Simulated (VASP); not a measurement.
## AlPt: free energy less that at the narrowest width against gaussian width σ, fitted and tested on a withheld row

System: AlPt, 1 Al and 1 Pt in the cell. From the study “AlPt: convergence with the smearing and plane-wave cutoff”.

Method: convergence of LDA results with the smearing; plane waves and PAW (VASP 6.6.1).

One cell and one 7×7×7 mesh.

Computed values, one withheld:

| Gaussian width σ (eV) | free energy less that at the narrowest width (meV/atom) |
| --- | --- |
| 0.01 | 0.00 |
| 0.05 | -0.45 |
| 0.1 | -1.11 |
| 0.2 | ? |
| 0.5 | -15.32 |

**Question.** What free energy less that at the narrowest width should the row at gaussian width σ = 0.2 eV hold? Fit a suitable law to the other rows.

**Law.** In a metal whose density of states N is smooth at the Fermi level, smearing lowers the free energy by N σ²/4; the slope and curvature of N add a term in σ⁴, so the fit is a parabola in s = σ². In symbols, F = c0 + c1 s + c2 s², with free energy less that at the narrowest width in meV/atom.

**Fit.** Least squares on 4 rows gives c0 = -0.070896, c1 = -108.536 and c2 = 190.158.

```csv
Gaussian width σ (eV),s,computed,fit,computed − fit
0.01,1.000e-4,0.00,-0.082,0.082
0.05,0.0025,-0.45,-0.341,-0.109
0.1,0.01,-1.11,-1.137,0.027
0.5,0.25,-15.32,-15.320,0.000
```

The linear term gives N = 0.43 states per eV and atom, an average over the width; on a finite mesh the narrowest widths see single levels, not a smooth N.

**Prediction.** At gaussian width σ = 0.2 eV, s = 0.04, so the law predicts -4.108 meV/atom. The computed value is -2.58 meV/atom, 1.528 above the prediction. The row lies between fitted rows, so this is an interpolation.

So the prediction fails: the law follows the fitted rows but not this one.

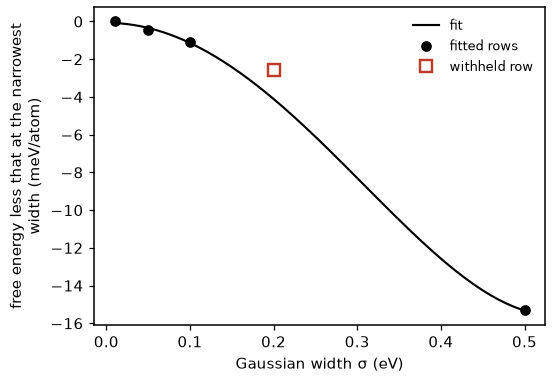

The rows, the fitted law and the withheld row.

Measured cost of this study's runs, whether or not they are used above (VASP, SCF, LDA, AlPt, 2 atoms, k-mesh 7×7×7, cutoff 400 eV): 11 runs, 5.4 to 6 s each, on 2 MPI ranks of Intel Xeon 6975P-C (Granite Rapids), shared host.

[Lines on the potential files, build, host, timing and source positions are cut from VASP's logs without a mark.]

[Logs are printed without paths, hosts, clocks, repeated set-up lines and the standing remarks that a program may print on its own settings, such as how far it seeks lower states.]

[Hosts, paths, dates, database ids (printed as entryN), source tags and the programs' standing remarks are cut or masked in the printed files.]

[A measured line is paired with the nearest computed mode of its activity, which favours agreement.]

[In band tables of VASP the shares of atoms and orbitals are scaled to a sum of 1 inside the atoms' spheres.]
